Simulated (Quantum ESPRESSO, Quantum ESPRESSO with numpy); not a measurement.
# Carriers in GaAs, part 2 of 2

How do electrons and holes move in GaAs? Find the band edges, their curvature and the transport coefficients against doping.

Quantum ESPRESSO 7.5; DFT PBEsol, scalar-relativistic, plane waves, GBRV ultrasoft pseudopotentials.

So far. Step 6 (Bands along a path): The path shows a direct gap of 0.44 eV (valence top at Γ, conduction bottom at Γ). Step 9 (Curvature at the band edges): The refined gap is 0.442 eV, within a few meV of the value on the ground-state mesh. The valence top is threefold here, which spin–orbit coupling would split.

## (10) Boltzmann transport at constant relaxation time

The bands are interpolated by star functions and summed on a fine mesh. With rigid bands and one relaxation time τ, the Seebeck coefficient is free of τ and the conductivities scale with it.

This step: DFT PBEsol, scalar-relativistic, plane waves, GBRV ultrasoft pseudopotentials (Quantum ESPRESSO with numpy post-processing).

This step gave:

```
hole density-of-states mass at 300 K     : 1.1 m_e, all valleys
electron density-of-states mass at 300 K : 0.0452 m_e, all valleys; rough where light
gap used                                 : 0.4419 eV
```

Rigid bands, constant relaxation time; rows that the mesh does not resolve are left out; x, y and z agree. Transport, by row:

```
T (K)  doping (cm^-3, + holes)  mu - E_VBM (eV)  S x (uV/K)  sigma/tau x (1/(Ω m s))  kappa_e/tau x (W/(m K s))  S² sigma/tau x (W/(m K² s))  R_H, B along z (cm³/C)  Lorenz number (1e-8 V²/K²)  conductivity mass (m_e)  minority/majority carriers  mean S with tau ~ 1/DOS (uV/K)
  300                 -1.00e21            1.347       -29.6                  1.35e20                    9.99e14                      1.19e11                 -0.0051                        2.46                    0.208                    6.80e-25                            17.7
  300                 -3.00e20            1.128       -42.1                  5.19e19                    3.67e14                      9.19e10                 -0.0179                        2.35                    0.163                    1.10e-20                           -18.8
  300                 -1.00e20            1.007       -69.4                  2.10e19                    1.53e14                      1.01e11                 -0.0586                        2.44                    0.134                    3.50e-18                            22.5
  300                  1.00e17           0.1466       735.9                  7.28e15                    4.60e10                       3.95e9                    82.4                         2.1                    0.387                     2.60e-5                           629.3
  300                  1.00e18           0.0868       538.2                  7.29e16                    4.43e11                      2.11e10                    8.24                        2.02                    0.386                     2.60e-7                           466.3
  300                  3.00e18           0.0578         444                  2.20e17                    1.33e12                      4.33e10                    2.73                        2.02                    0.385                     2.80e-8                           373.1
  300                  1.00e19           0.0247       342.2                  7.39e17                    4.44e12                      8.65e10                   0.808                           2                    0.381                     2.40e-9                           273.6
  300                  3.00e19          -0.0089       252.4                  2.27e18                    1.33e13                      1.45e11                   0.257                        1.96                    0.372                    2.10e-10                           191.3
  300                  1.00e20           -0.056       158.9                  7.95e18                    4.47e13                      2.01e11                  0.0694                        1.87                    0.354                    1.00e-11                           122.7
  300                  3.00e20          -0.1259        79.5                  2.44e19                    1.53e14                      1.54e11                  0.0204                        2.09                    0.347                    2.30e-13                            58.8
  300                  1.00e21           -0.282        36.9                  7.20e19                    5.19e14                      9.80e10                 0.00563                         2.4                    0.392                    1.70e-16                              19
  600                 -1.00e21            1.329       -57.2                  1.32e20                    1.98e15                      4.30e11                -0.00518                         2.5                    0.214                    6.30e-13                            13.1
  600                 -3.00e20            1.115       -82.6                  5.05e19                    7.12e14                      3.45e11                 -0.0181                        2.35                    0.167                    1.30e-10                            -8.5
  600                 -1.00e20           0.9825      -117.3                  2.03e19                    3.22e14                      2.79e11                 -0.0601                        2.65                    0.139                     5.20e-9                            67.8
  600                 -3.00e19           0.8633      -110.3                  8.18e18                    1.77e14                      9.96e10                   -0.22                        3.61                    0.103                     1.70e-7                            38.5
  600                  1.00e17           0.3249        -112                  5.32e16                    9.03e12                       6.67e8                   -45.6                        28.3                        -                        0.42                          -345.9
  600                  1.00e18           0.2335       521.8                  8.57e16                    6.24e12                      2.33e10                    2.39                        12.1                    0.333                       0.013                          -379.4
  600                  3.00e18            0.177       512.6                  2.36e17                    4.36e12                      6.20e10                    2.07                        3.08                    0.359                      0.0014                           -24.9
  600                  1.00e19           0.1136         420                  7.79e17                    8.59e12                      1.37e11                    0.67                        1.84                    0.362                     1.30e-4                           297.4
  600                  3.00e19           0.0534         327                  2.34e18                    2.44e13                      2.51e11                   0.222                        1.73                    0.361                     1.30e-5                           272.5
  600                  1.00e20          -0.0205       225.9                  7.86e18                    8.32e13                      4.01e11                  0.0646                        1.76                    0.359                     9.60e-7                           184.9
  600                  3.00e20          -0.1096       139.2                  2.34e19                    2.70e14                      4.53e11                  0.0203                        1.92                    0.362                     5.70e-8                           104.7
  600                  1.00e21          -0.2735        71.5                  7.13e19                    9.65e14                      3.64e11                 0.00559                        2.25                    0.395                    7.20e-10                            40.7
  900                 -3.00e20            1.089      -121.3                  4.82e19                    1.06e15                      7.10e11                 -0.0186                        2.44                    0.175                     4.80e-7                            22.9
  900                 -1.00e20           0.9422      -158.6                  1.93e19                    4.98e14                      4.84e11                 -0.0622                        2.87                    0.146                     9.50e-6                            51.3
  900                 -3.00e19            0.801      -165.2                  7.56e18                    2.61e14                      2.06e11                  -0.231                        3.83                    0.112                     2.00e-4                            -2.3
  900                 -1.00e19           0.6663      -162.2                  3.36e18                    1.17e14                      8.82e10                  -0.696                        3.86                   0.0843                      0.0033                           -66.4
  900                 -1.00e18           0.4559      -195.7                  6.88e17                    4.90e13                      2.63e10                   -3.97                        7.92                        -                        0.34                          -177.6
  900                 -1.00e17           0.4145      -153.9                  4.88e17                    5.93e13                      1.16e10                   -5.14                        13.5                        -                         0.9                          -210.2
  900                  1.00e17           0.4054        -136                  4.57e17                    6.23e13                       8.45e9                   -5.31                        15.2                        -                         0.9                          -218.3
  900                  1.00e18            0.368       -18.5                  3.71e17                    7.43e13                       1.28e8                    -5.1                        22.3                        -                        0.36                          -251.6
  900                  3.00e18           0.3102       246.1                  3.77e17                    7.48e13                      2.29e10                   -1.87                          22                        -                       0.085                            -292
  900                  1.00e19           0.2221         418                  8.13e17                    4.51e13                      1.42e11                   0.363                        6.16                     0.35                      0.0092                          -242.6
  900                  3.00e19           0.1348       367.9                  2.31e18                    4.73e13                      3.12e11                   0.198                        2.28                    0.367                       0.001                            72.7
  900                  1.00e20            0.032       271.3                  7.62e18                    1.25e14                      5.61e11                  0.0613                        1.82                     0.37                     8.10e-5                           198.5
  900                  3.00e20          -0.0798       183.1                  2.25e19                    3.83e14                      7.54e11                  0.0198                        1.89                    0.376                     6.40e-6                           138.4
  900                  1.00e21          -0.2588       103.5                  7.00e19                    1.34e15                      7.51e11                 0.00548                        2.13                    0.402                     1.90e-7                            64.3
```

Mean of the diagonal. The Seebeck coefficient by p-type doping:

```
p-type doping (cm^-3)  300 K (μV/K)  600 K (μV/K)  900 K (μV/K)
               1.0e17           736          -112          -136
               1.0e18           538           522         -18.5
               3.0e18           444           513           246
               1.0e19           342           420           418
               3.0e19           252           327           368
               1.0e20           159           226           271
               3.0e20          79.5           139           183
               1.0e21          36.9          71.5           104
```

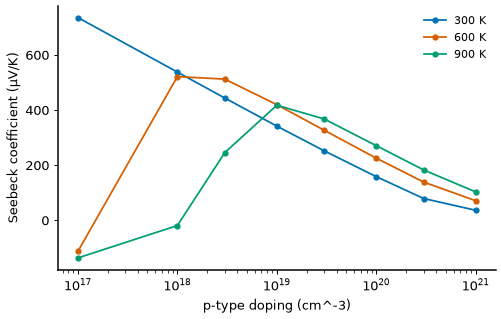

Seebeck coefficient against p-type doping.

The density of states by energy, zero at the valence-band maximum; read off at these points:

```
energy (eV)  density of states (states/eV/cell)
      -1.40                                1.38
      -1.20                                1.26
      -1.00                               0.814
      -0.94                                0.83
      -0.80                               0.606
      -0.60                               0.459
      -0.40                               0.339
      -0.20                               0.196
       0.00                               0.014
       0.20                                   0
       0.40                                   0
       0.60                             0.00400
       0.80                               0.004
       1.00                               0.058
       1.20                               0.124
       1.40                               0.282
       1.60                               0.616
       1.80                               0.837
       1.92                                1.06
```

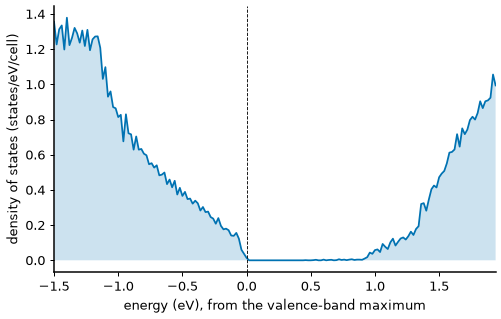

Density of states against energy.

The hot, lightly doped rows show conduction by both carriers. Its onset is set by the gap, which a semilocal level does not get right.

Settings: bands on 18×18×18 points, 1247 star functions (5 a point), sums on 108×108×108; no shift of the gap.

The thermal density-of-states mass of electrons, 0.045 mₑ, differs from 0.026 mₑ from the curvature and the valley count: the sum on the mesh is rough for so light a band.

## (11) Results

```
gap                                                      : 0.442 eV, direct
valence-band maximum                                     : Γ
conduction-band minimum                                  : Γ
electron masses (mₑ)                                     : 0.0262, 0.0262, 0.0262
hole masses along [100], from the top branch down (mₑ)   : 0.34, 0.34, 0.026
hole masses along [111], from the top branch down (mₑ)   : 0.8, 0.8, 0.024
Seebeck coefficient at 300 K, p-type 1e19 cm⁻³ (x, y, z) : 342, 342, 342 µV/K
```

What this shows: GaAs has a direct gap of 0.44 eV at this level, from Γ to Γ, with conductivity masses of 0.026 mₑ (from the curvature) for electrons and 0.39 mₑ (thermal average) for holes. The conduction valley is nearly isotropic. It turns non-parabolic quickly (2.2 per eV), so the mass rises with filling. The valence top is 3-fold degenerate, so holes have several branches whose masses depend on direction. Spin–orbit coupling, left out here, would split a branch off, which lowers the hole density of states and the p-type Seebeck coefficient. At 1e20 cm⁻³ and 300 K the power factor over τ is larger for holes, by a factor of 2.0; equal relaxation times are assumed, which favours heavy bands. At low doping and high temperature, carriers excited across this gap cut the Seebeck coefficient and raise the Lorenz number. In a two-band k·p picture mₑ/m* = 1 + E_P/E_g, which gives a Kane energy of 16 eV: the mass scales with the gap, so a level that opens the gap makes the electrons heavier. Between 1e17 and 1e18 cm⁻³ the Seebeck coefficient of holes falls by 198 µV/K, the (k/e) ln 10 = 198 µV/K a decade of a non-degenerate gas. Semilocal functionals usually give gaps that are too small, and light masses that are too light along with them. Spin–orbit coupling is left out, which can shift and split bands of the heavier elements.

Computed beside measured:

| quantity | measured | PBEsol GBRV ultrasoft, Quantum ESPRESSO |
| --- | --- | --- |
| band gap (direct gap) (eV) | 1.418 | 0.44 (-0.98 eV) |

Measured values from arxiv:0805.2212 (2008).

How well it matches: The band gap is off by -0.98 eV: a clear miss. Local and semilocal functionals usually give gaps below the measured ones. An optical gap can lie under the band gap by the exciton's binding. Zero-point and thermal motion shift the measured gap.

Measured cost of this study's runs, whether or not they are used above (Quantum ESPRESSO's pw.x, PBEsol, GaAs, 2 atoms, cutoff 45 Ry), all on 8 MPI ranks of AMD EPYC 9B45 (Zen 5), shared host:

| run | k-mesh | dense mesh | runs | wall time |
| --- | --- | --- | --- | --- |
| SCF | 6×6×6 | – | 1 | 2.4 s |
| cell relaxation | 10×10×10 | – | 1 | 9.4 s |
| SCF | 10×10×10 | – | 1 | 3.6 s |
| states at fixed density | 18×18×18 | 18×18×18 | 1 | 5.7 s |
| bands at fixed density | – | – | 4 | 2.2 to 7 s each |

Each time is that of one step. Some steps read the files of earlier runs, which need not all be listed here.

[Launcher and loader lines and one remark on files are left out of these logs.]

[Logs are printed without paths, hosts, clocks, repeated set-up lines and the standing remarks that a program may print on its own settings, such as how far it seeks lower states.]

[Hosts, paths, dates, database ids (printed as entryN), source tags and the programs' standing remarks are cut or masked in the printed files.]
